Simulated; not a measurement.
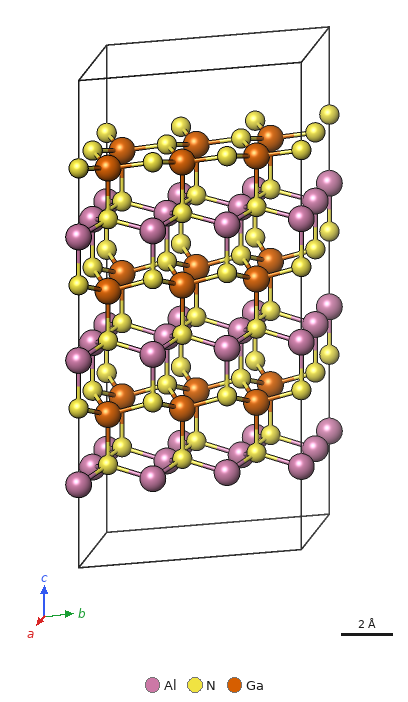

Figure 1. The structure as given in the input (ball-and-stick view of the 2 × 3 repeat of the cell, with the vacuum cut short, seen slightly off an axis).

Single-point calculation, with input and output: AlGaN$_{2}$

AlGaN$_{2}$ (slab, 12 atoms in the cell), computed with DFT, PBEsol, plane waves, PAW, no spin polarisation.

The structure derives from a Materials Project entry.

Input:
```yaml
crystal:
  lattice:
    - [3.1466768009, 0.0, 0.0]
    - [-1.5733384005, 2.7251020471, 0.0]
    - [0.0, 0.0, 28.3911153795]
  atoms:
    - { symbol: Al, position: [0.0, 0.0, 0.2674936033] }
    - { symbol: "N", position: [0.6666666667, 0.3333333333, 0.2847262293] }
    - { symbol: Ga, position: [0.6666666667, 0.3333333333, 0.357403973] }
    - { symbol: "N", position: [0.0, 0.0, 0.3777117159] }
    - { symbol: Al, position: [0.0, 0.0, 0.4468479224] }
    - { symbol: "N", position: [0.6666666667, 0.3333333333, 0.4638259451] }
    - { symbol: Ga, position: [0.6666666667, 0.3333333333, 0.5354740421] }
    - { symbol: "N", position: [0.0, 0.0, 0.5555795993] }
    - { symbol: Al, position: [0.0, 0.0, 0.6250762604] }
    - { symbol: "N", position: [0.6666666667, 0.3333333333, 0.639474754] }
    - { symbol: Ga, position: [0.6666666667, 0.3333333333, 0.7130438947] }
    - { symbol: "N", position: [0.0, 0.0, 0.7242556785] }
basis:
  ecutwfc: 420
  precision: f64
kpoints:
  mp_grid: { grid: [9, 9, 1] }
hamiltonian:
  xc: pbesol
scf:
  occupations: { method: gaussian, width: 0.05 }
  eigensolver: { kind: davidson }
output:
  forces: true
  eigenvalues: true
efield:
  axis: 3
  dipole_correction: true
  ramp_width: 0.04
```

Machine: 1 thread of AMD EPYC (Zen 3), 32 GiB of memory available, shared host.

Run as:
```bash
dft run input.yaml --threads 1 --pin off --max-ram 2560MiB --backend cpu --events-out ev --progress --plain --runs-dir out
```

Log:
```
Engine: dft, x86_64-unknown-linux-gnu
Pseudopotentials: kind: paw
Pseudopotential: Al, paw, valence charge 3, recommended cutoff 420 eV (normal), Al.paw
Pseudopotential: N, paw, valence charge 5, recommended cutoff 420 eV (normal), N.paw
Pseudopotential: Ga, paw, valence charge 13, recommended cutoff 420 eV (normal), Ga.paw
Functional definition: PBEsol
  exchange = pbesol_x
  correlation = pbesol_c
Crystal: 12 atoms, lattice volume = 243.454 Å³
Basis set: ecut = 420 eV, 4679 PW (Γ), exchange–correlation on 48×48×384 points (8 copies of the dense FFT grid, shifted against one another)
Bands: 51, of which v1, the nominal top of the filled ones, is band 39 counted from 1 (38 counted from 0)
Symmetry: 6 space group operations
Space group: P3m1 (ITA 156), of the structure as read, at distance tolerance 6.2e-5 Å
k-points: 12 of 81 (time reversal used)
Non-local potential: Al, projectors of the file, l = 0: 2, l = 1: 2, l = 2: 1
Non-local potential: N, projectors of the file, l = 0: 2, l = 1: 2, l = 2: 1
Non-local potential: Ga, projectors of the file, l = 0: 2, l = 1: 2, l = 2: 3, l = 3: 1
PAW form: soft (Blöchl's): semilocal exchange-correlation on the pseudo side does not see the compensation charge
PAW frozen core: Al, regenerated for the run's functional, and the local potential with it (the file was generated under x = pbe(κ = 0.804, μ = 0.2195149727645171), c = pbe(β = 0.06672455060314922))
PAW frozen core: N, regenerated for the run's functional, and the local potential with it (the file was generated under x = pbe(κ = 0.804, μ = 0.2195149727645171), c = pbe(β = 0.06672455060314922))
PAW frozen core: Ga, regenerated for the run's functional, and the local potential with it (the file was generated under x = pbe(κ = 0.804, μ = 0.2195149727645171), c = pbe(β = 0.06672455060314922))
PAW one-centre angular grid: Al, 110 points (default); XC on 64 Gauss nodes
PAW one-centre angular grid: N, 110 points (default); XC on 64 Gauss nodes
PAW one-centre angular grid: Ga, 590 points (default); XC on 64 Gauss nodes
Initial density: superposition of atomic densities (neutral atoms: chi_scale 0, normalization atom), corrected by the library's trained network
Initial wavefunctions: pseudopotential atomic-orbital guess
Functional: x = pbesol(κ = 0.804, μ = 0.12345679012345678), c = pbesol(β = 0.046)
SCF iter   1: F=—  HF=-15082.652782 eV  |F-HF|=—  |Δ(HF+E_count)|=         —  Δρ=8.57e-3  dr2=7.61e-1  ethr=1.77e-3  p=-0.099 e·Å  D=-7.39e-2 V/Å  ΔV_dip=2.10 eV  dr2_dipole=6.41e-1  V_vac-E_F(+/−)=5.99/3.90 eV  ⟨swp⟩=12.5  Hψ=3480  notcnv=0
efield: sawtooth ramp at fractional position 0.9759 (placed from the atoms, in the widest stretch of the axis that holds none; the zero of the levels goes with the place), width 0.0400; the density the first Hamiltonian is built on has a dipole p = -0.099 e·Å; the dipole correction subtracts the counter field D = -7.39e-2 V/Å, which shifts the + side's vacuum level by +2.10 eV against the − side's; the planar-averaged density in the ramp window peaks in size at 6.5e-5 e/Å³
preconditioner: auto → LDOS  [metal: Δε(μ)=0.019 eV  Ē_g=14.614 eV  σ=0.050 eV  W_gap=0.21  n_scr=20 (ndim 8)  ℏωp=21.0 eV  f_vac=0.421  D(μ)=7.37/eV (n_scr^D=38)  β→1.0]
SCF iter   2: F=—  HF=-15084.009890 eV  |F-HF|=—  |Δ(HF+E_count)|=    1.36e0  Δρ=4.43e-2  dr2=1.21e2  ethr=9.76e-4  p=-0.206 e·Å  D=-1.53e-1 V/Å  ΔV_dip=4.34 eV  dr2_dipole=1.24e2  V_vac-E_F(+/−)=6.47/2.13 eV  ⟨swp⟩=6.9  Hψ=1744  notcnv=0  defer=15  recentre
SCF iter   3: F=—  HF=-15082.666770 eV  |F-HF|=—  |Δ(HF+E_count)|=    1.34e0  Δρ=8.62e-3  dr2=3.25e0  ethr=9.76e-4  p=-0.088 e·Å  D=-6.51e-2 V/Å  ΔV_dip=1.85 eV  dr2_dipole=3.38e0  V_vac-E_F(+/−)=6.01/4.16 eV  ⟨swp⟩=7.1  Hψ=1704  notcnv=0  defer=19
SCF iter   4: F=—  HF=-15082.628248 eV  |F-HF|=—  |Δ(HF+E_count)|=   3.85e-2  Δρ=7.00e-3  dr2=6.71e-1  ethr=9.76e-4  p=-0.105 e·Å  D=-7.80e-2 V/Å  ΔV_dip=2.22 eV  dr2_dipole=5.97e-1  V_vac-E_F(+/−)=6.04/3.82 eV  ⟨swp⟩=3.6  Hψ=1212  notcnv=0  defer=13
SCF iter   5: F=—  HF=-15082.610294 eV  |F-HF|=—  |Δ(HF+E_count)|=   1.80e-2  Δρ=5.25e-3  dr2=6.15e-1  ethr=8.60e-4  p=-0.105 e·Å  D=-7.82e-2 V/Å  ΔV_dip=2.22 eV  dr2_dipole=5.96e-1  V_vac-E_F(+/−)=6.10/3.89 eV  ⟨swp⟩=2.8  Hψ=1236  notcnv=0  defer=11
SCF iter   6: F=—  HF=-15082.620227 eV  |F-HF|=—  |Δ(HF+E_count)|=   9.93e-3  Δρ=4.63e-3  dr2=7.63e-1  ethr=7.88e-4  p=-0.093 e·Å  D=-6.90e-2 V/Å  ΔV_dip=1.96 eV  dr2_dipole=7.94e-1  V_vac-E_F(+/−)=6.19/4.23 eV  ⟨swp⟩=3.5  Hψ=1251  notcnv=0  defer=9
SCF iter   7: F=—  HF=-15082.631004 eV  |F-HF|=—  |Δ(HF+E_count)|=   1.08e-2  Δρ=6.23e-3  dr2=2.29e0  ethr=7.88e-4  p=-0.087 e·Å  D=-6.48e-2 V/Å  ΔV_dip=1.84 eV  dr2_dipole=2.42e0  V_vac-E_F(+/−)=6.19/4.35 eV  ⟨swp⟩=2.2  Hψ=1209  notcnv=0  defer=3  recentre
SCF iter   8: F=—  HF=-15082.611582 eV  |F-HF|=—  |Δ(HF+E_count)|=   1.94e-2  Δρ=4.16e-3  dr2=6.05e-1  ethr=7.88e-4  p=-0.094 e·Å  D=-6.98e-2 V/Å  ΔV_dip=1.98 eV  dr2_dipole=6.36e-1  V_vac-E_F(+/−)=6.24/4.25 eV  ⟨swp⟩=2.4  Hψ=1177  notcnv=0  defer=3
SCF iter   9: F=—  HF=-15082.617982 eV  |F-HF|=—  |Δ(HF+E_count)|=   6.40e-3  Δρ=4.50e-3  dr2=9.03e-1  ethr=7.75e-4  p=-0.090 e·Å  D=-6.71e-2 V/Å  ΔV_dip=1.91 eV  dr2_dipole=9.58e-1  V_vac-E_F(+/−)=6.25/4.35 eV  ⟨swp⟩=2.2  Hψ=1162  notcnv=0  defer=2
SCF iter  10: F=—  HF=-15082.616540 eV  |F-HF|=—  |Δ(HF+E_count)|=   1.44e-3  Δρ=4.85e-3  dr2=1.10e0  ethr=7.75e-4  p=-0.089 e·Å  D=-6.63e-2 V/Å  ΔV_dip=1.88 eV  dr2_dipole=1.16e0  V_vac-E_F(+/−)=6.29/4.41 eV  ⟨swp⟩=2.2  Hψ=1164  notcnv=0  defer=3
SCF iter  11: F=—  HF=-15082.600134 eV  |F-HF|=—  |Δ(HF+E_count)|=   1.64e-2  Δρ=3.60e-3  dr2=5.20e-1  ethr=7.75e-4  p=-0.097 e·Å  D=-7.24e-2 V/Å  ΔV_dip=2.06 eV  dr2_dipole=5.43e-1  V_vac-E_F(+/−)=6.31/4.25 eV  ⟨swp⟩=2.5  Hψ=1191  notcnv=0  defer=5
SCF iter  12: F=—  HF=-15082.598807 eV  |F-HF|=—  |Δ(HF+E_count)|=   1.33e-3  Δρ=3.47e-3  dr2=5.08e-1  ethr=6.66e-4  p=-0.100 e·Å  D=-7.46e-2 V/Å  ΔV_dip=2.12 eV  dr2_dipole=5.17e-1  V_vac-E_F(+/−)=6.33/4.21 eV  ⟨swp⟩=2.4  Hψ=1202  notcnv=0  defer=4
SCF iter  13: F=—  HF=-15082.589812 eV  |F-HF|=—  |Δ(HF+E_count)|=   9.00e-3  Δρ=3.12e-3  dr2=4.40e-1  ethr=6.51e-4  p=-0.105 e·Å  D=-7.77e-2 V/Å  ΔV_dip=2.21 eV  dr2_dipole=4.57e-1  V_vac-E_F(+/−)=6.34/4.13 eV  ⟨swp⟩=3.8  Hψ=1178  notcnv=0  defer=9
SCF iter  14: F=—  HF=-15082.588022 eV  |F-HF|=—  |Δ(HF+E_count)|=   1.79e-3  Δρ=2.87e-3  dr2=6.90e-1  ethr=5.65e-4  p=-0.113 e·Å  D=-8.37e-2 V/Å  ΔV_dip=2.38 eV  dr2_dipole=6.94e-1  V_vac-E_F(+/−)=6.38/4.00 eV  ⟨swp⟩=3.1  Hψ=1186  notcnv=0  defer=13
SCF iter  15: F=—  HF=-15082.586005 eV  |F-HF|=—  |Δ(HF+E_count)|=   2.02e-3  Δρ=1.88e-3  dr2=1.38e-1  ethr=5.65e-4  p=-0.109 e·Å  D=-8.08e-2 V/Å  ΔV_dip=2.30 eV  dr2_dipole=1.41e-1  V_vac-E_F(+/−)=6.35/4.06 eV  ⟨swp⟩=2.7  Hψ=1183  notcnv=0  defer=3
SCF iter  16: F=—  HF=-15082.585635 eV  |F-HF|=—  |Δ(HF+E_count)|=   3.70e-4  Δρ=1.37e-3  dr2=6.46e-2  ethr=1.77e-4  p=-0.109 e·Å  D=-8.14e-2 V/Å  ΔV_dip=2.31 eV  dr2_dipole=6.53e-2  V_vac-E_F(+/−)=6.36/4.05 eV  ⟨swp⟩=2.7  Hψ=1141  notcnv=0  defer=6
SCF iter  17: F=—  HF=-15082.585476 eV  |F-HF|=—  |Δ(HF+E_count)|=   1.59e-4  Δρ=7.76e-4  dr2=5.34e-2  ethr=8.28e-5  p=-0.111 e·Å  D=-8.28e-2 V/Å  ΔV_dip=2.35 eV  dr2_dipole=5.16e-2  V_vac-E_F(+/−)=6.37/4.02 eV  ⟨swp⟩=3.3  Hψ=1167  notcnv=0  defer=23
iter 18 solved again at ethr=2.06e-6 eV; its pass at ethr=6.84e-5 eV (dr2=1.61e-3 eV) is discarded
SCF iter  18: F=—  HF=-15082.585224 eV  |F-HF|=—  |Δ(HF+E_count)|=   2.52e-4  Δρ=2.04e-4  dr2=1.60e-3  ethr=2.06e-6  p=-0.111 e·Å  D=-8.24e-2 V/Å  ΔV_dip=2.34 eV  dr2_dipole=9.82e-4  V_vac-E_F(+/−)=6.37/4.03 eV  ⟨swp⟩=3.1  Hψ=2268  notcnv=0  defer=8
SCF iter  19: F=—  HF=-15082.585246 eV  |F-HF|=—  |Δ(HF+E_count)|=   2.11e-5  Δρ=5.01e-4  dr2=1.38e-2  ethr=2.05e-6  p=-0.110 e·Å  D=-8.21e-2 V/Å  ΔV_dip=2.33 eV  dr2_dipole=1.41e-2  V_vac-E_F(+/−)=6.37/4.04 eV  ⟨swp⟩=2.8  Hψ=1113  notcnv=0  defer=13  recentre
SCF iter  20: F=—  HF=-15082.585238 eV  |F-HF|=—  |Δ(HF+E_count)|=   7.58e-6  Δρ=4.58e-4  dr2=1.24e-2  ethr=2.05e-6  p=-0.110 e·Å  D=-8.21e-2 V/Å  ΔV_dip=2.33 eV  dr2_dipole=1.26e-2  V_vac-E_F(+/−)=6.37/4.03 eV  ⟨swp⟩=3.0  Hψ=1128  notcnv=0  defer=12
SCF iter  21: F=—  HF=-15082.585187 eV  |F-HF|=—  |Δ(HF+E_count)|=   5.10e-5  Δρ=9.37e-5  dr2=4.30e-4  ethr=2.05e-6  p=-0.111 e·Å  D=-8.23e-2 V/Å  ΔV_dip=2.34 eV  dr2_dipole=4.06e-4  V_vac-E_F(+/−)=6.37/4.03 eV  ⟨swp⟩=2.3  Hψ=1113  notcnv=0  defer=5
SCF iter  22: F=—  HF=-15082.585185 eV  |F-HF|=—  |Δ(HF+E_count)|=   1.86e-6  Δρ=4.10e-5  dr2=1.03e-5  ethr=5.51e-7  p=-0.111 e·Å  D=-8.23e-2 V/Å  ΔV_dip=2.34 eV  dr2_dipole=2.26e-6  V_vac-E_F(+/−)=6.37/4.03 eV  ⟨swp⟩=2.2  Hψ=1093  notcnv=0  defer=2
SCF iter  23: F=—  HF=-15082.584979 eV  |F-HF|=—  |Δ(HF+E_count)|=   2.07e-4  Δρ=3.65e-5  dr2=5.92e-6  ethr=1.33e-8  p=-0.111 e·Å  D=-8.23e-2 V/Å  ΔV_dip=2.34 eV  dr2_dipole=2.69e-7  V_vac-E_F(+/−)=6.37/4.03 eV  ⟨swp⟩=4.0  Hψ=1211  notcnv=0  defer=2
SCF iter  24: F=—  HF=-15082.584979 eV  |F-HF|=—  |Δ(HF+E_count)|=   2.03e-7  Δρ=1.04e-5  dr2=7.67e-7  ethr=7.59e-9  p=-0.111 e·Å  D=-8.23e-2 V/Å  ΔV_dip=2.34 eV  dr2_dipole=9.07e-8  V_vac-E_F(+/−)=6.37/4.03 eV  ⟨swp⟩=4.0  Hψ=1197  notcnv=0  defer=4
SCF iter  25: F=—  HF=-15082.584979 eV  |F-HF|=—  |Δ(HF+E_count)|=   1.78e-7  Δρ=5.18e-6  dr2=2.33e-7  ethr=9.83e-10  p=-0.111 e·Å  D=-8.23e-2 V/Å  ΔV_dip=2.34 eV  dr2_dipole=1.58e-7  V_vac-E_F(+/−)=6.37/4.03 eV  ⟨swp⟩=3.3  Hψ=1191  notcnv=0  defer=3
SCF iter  26: F=-15082.584979 eV  HF=-15082.584979 eV  |F-HF|=6.05e-9  |Δ(HF+E_count)|=   8.18e-8  Δρ=2.99e-6  dr2=3.29e-8  ethr=2.99e-10  p=-0.111 e·Å  D=-8.23e-2 V/Å  ΔV_dip=2.34 eV  dr2_dipole=4.84e-10  V_vac-E_F(+/−)=6.37/4.03 eV  ⟨swp⟩=3.2  Hψ=1219  notcnv=0  defer=2
SCF 1 converged in 26 iterations: F = -15082.584979 eV  dr2 = 3.29e-8
  Residual-converged pass: ⟨swp⟩=3.8  Hψ=1527  notcnv=0  max |occ|·‖R‖ = 6.5e-6 eV (tolerance 6.7e-6 eV)  dr2=3.37e-8  dr2_onsite=1.15e-8  max |Δocc| = 5.7e-10
  greatest PAW one-centre occupation: 0.996 electrons in one spin orbital (limit 2), on the Ga atom at site 6 (counted from 0), in its partial waves of l = 2
```

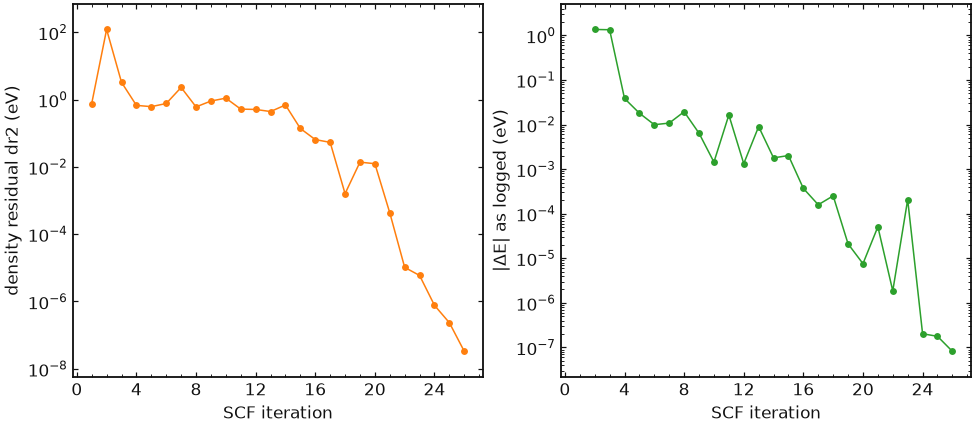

Figure 2. Convergence of the self-consistent field: density residual dr2 and size of the energy change against the SCF iteration. The residual falls unevenly and jumps up by a factor of two or more 3 times on the way down.

```
SCF converged after 26 iterations
Free energy (F): -15082.584979 eV
Harris-Foulkes:  -15082.584979 eV  (|F-HF|=6.05e-9)
Internal energy: -15082.569833 eV  (E = F + TS)
E sigma→0 (E₀):  -15082.577406 eV
Entropy (-TS):   -0.015146 eV (-1.262 meV/atom)
Fermi energy:    2.931939 eV
Dipole field:    D = -0.082249 V/Å  (p = -0.110658 e·Å, saw-weighted, corrected)
Work function:   Φ+ = 6.3662 eV   Φ− = 4.0310 eV
Levels:          The Fermi level and band energies are counted from a zero that moves with the ramp; work functions are not
--- Per-component energies (eV) ---
  E_band       = -526.704624
  E_kinetic    = 1214.465447
  E_local      = -77375.894523  (includes V_loc(G=0)·N_el)
  E_nonlocal   = 1594.074649
  E_hartree    = 38068.676370
  E_xc         = -683.571462
  E_vxc        = -721.806120  (∫ρ·V_xc dr)
  E_paw        = -7959.382673  (= ΣΔE_a)
  E_vpaw       = -1378.279012  (= ΣTr[D̂ρ^β])
  E_aug_tail   = 0.000254  (compensation charges beyond the density's cutoff)
  E_efield     = 0.004550  (sawtooth field / dipole correction)
  E_vefield    = 3.382937  (∫n·V_field dr)
  E_ewald      = 30056.242611
  E_core_change = 2.814943  (= ΣΔE_core)
  E_smearing   = -0.015146  (= −TS)
  E_closure    = -0.000000  (closes the sum)
  Σ components = -15082.584979   (vs F -15082.584979, Δ=0.00e0)
--- Forces (eV/Å), atoms counted from 1 ---
  atom   1  Al     0.00000000    -0.00000000     0.00321475
  atom   2  N     -0.00000000     0.00000000    -0.00759783
  atom   3  Ga     0.00000000     0.00000000     0.00400004
  atom   4  N      0.00000000    -0.00000000     0.00200944
  atom   5  Al     0.00000000    -0.00000000     0.00327466
  atom   6  N      0.00000000    -0.00000000    -0.01058760
  atom   7  Ga    -0.00000000     0.00000000     0.01226890
  atom   8  N      0.00000000    -0.00000000    -0.00305131
  atom   9  Al     0.00000000     0.00000000    -0.00241937
  atom  10  N      0.00000000    -0.00000000     0.00186244
  atom  11  Ga    -0.00000000     0.00000000    -0.00573542
  atom  12  N      0.00000000     0.00000000     0.00280585
  max |Σ_I F_I| component: 4.45e-5 eV/Å
--- Band table (eV; the first three rows and the last of 12) ---
  k-point 0: bands = ["-15.0315", "-14.4473", "-13.6646", "-13.0916", "-12.7541", "-12.7541", "-12.5468", "-12.4727", "-12.4727", "-12.0298", "-11.8243", "-11.3430", "-11.3430", "-11.0507", "-11.0507", "-10.5651", "-10.2058", "-10.2058", "-9.8159", "-9.8159", "-9.0372", "-5.4549", "-3.8246", "-2.1723", "-1.2674", "-1.1446", "-1.1446", "0.1276", "0.1276", "0.4714", "0.4955", "0.4955", "1.2986", "1.2986", "1.8213", "1.8213", "1.8912", "2.5975", "2.9562", "2.9562", "4.5877", "5.6653", "5.9534", "6.8812", "7.0485", "7.3133", "8.5203", "8.6337", "9.2604", "9.6388", "10.4994"]
  k-point 1: bands = ["-14.9024", "-14.3603", "-13.5410", "-13.0085", "-12.7375", "-12.7290", "-12.4912", "-12.4724", "-12.4273", "-11.9547", "-11.7462", "-11.3237", "-11.3172", "-11.0702", "-11.0509", "-10.4911", "-10.1909", "-10.1704", "-9.8352", "-9.8176", "-8.9752", "-5.2876", "-3.7078", "-2.2707", "-1.7309", "-1.2705", "-1.2314", "-0.6114", "-0.2503", "-0.0692", "0.3662", "0.3931", "0.8501", "1.1292", "1.1647", "1.6698", "1.9894", "2.1743", "2.7314", "2.9041", "5.0854", "6.1563", "6.5086", "7.1783", "7.5196", "7.8438", "8.6503", "9.0697", "9.4947", "9.5613", "9.8137"]
  k-point 2: bands = ["-14.5832", "-14.1316", "-13.2286", "-12.7987", "-12.6702", "-12.6581", "-12.5184", "-12.4654", "-12.1260", "-11.7424", "-11.5383", "-11.2560", "-11.2343", "-11.1000", "-11.0454", "-10.2939", "-10.1023", "-10.0804", "-9.8784", "-9.8195", "-8.7904", "-4.8574", "-3.6626", "-3.2376", "-2.3042", "-2.0442", "-1.5750", "-1.5657", "-1.1028", "-0.6738", "-0.5137", "-0.0905", "0.0404", "0.4403", "0.7352", "1.1929", "1.3048", "2.2274", "2.5958", "2.9419", "5.7183", "6.8145", "7.1692", "7.5201", "8.0088", "8.5117", "8.6937", "8.9624", "9.1793", "9.4757", "9.8659"]
  k-point 11: bands = ["-14.1115", "-13.3987", "-12.7225", "-12.6469", "-12.5549", "-12.4700", "-12.1322", "-12.0182", "-11.5926", "-11.2256", "-11.1375", "-11.0554", "-10.8003", "-10.6635", "-10.6473", "-9.9577", "-9.9410", "-9.8336", "-9.6196", "-9.2459", "-7.7616", "-5.3343", "-4.6202", "-4.5788", "-3.9484", "-3.5964", "-3.3400", "-2.9731", "-2.6899", "-2.2398", "-2.0775", "-1.9634", "-1.6188", "-1.1301", "-0.5312", "-0.3443", "0.3689", "1.3803", "2.8426", "4.4891", "5.6349", "6.9471", "7.1857", "8.1755", "8.2972", "8.8813", "8.9361", "9.4897", "9.8555", "10.1019", "10.7155"]
```

Summary:

| quantity | value |
| --- | --- |
| outcome | converged |
| electrons treated | 78 |
| free energy | −15082.5850 eV |
| Fermi energy | 2.932 eV |
| gap on the k-point mesh | none (metallic) |
| largest force (length of the vector) | 0.012 eV/Å |
| wall time | 44 s |
| peak memory | 0.52 GiB |

Notes:

Settings chosen away from the usual ones: scf.eigensolver.kind set to davidson; basis.precision set to f64.
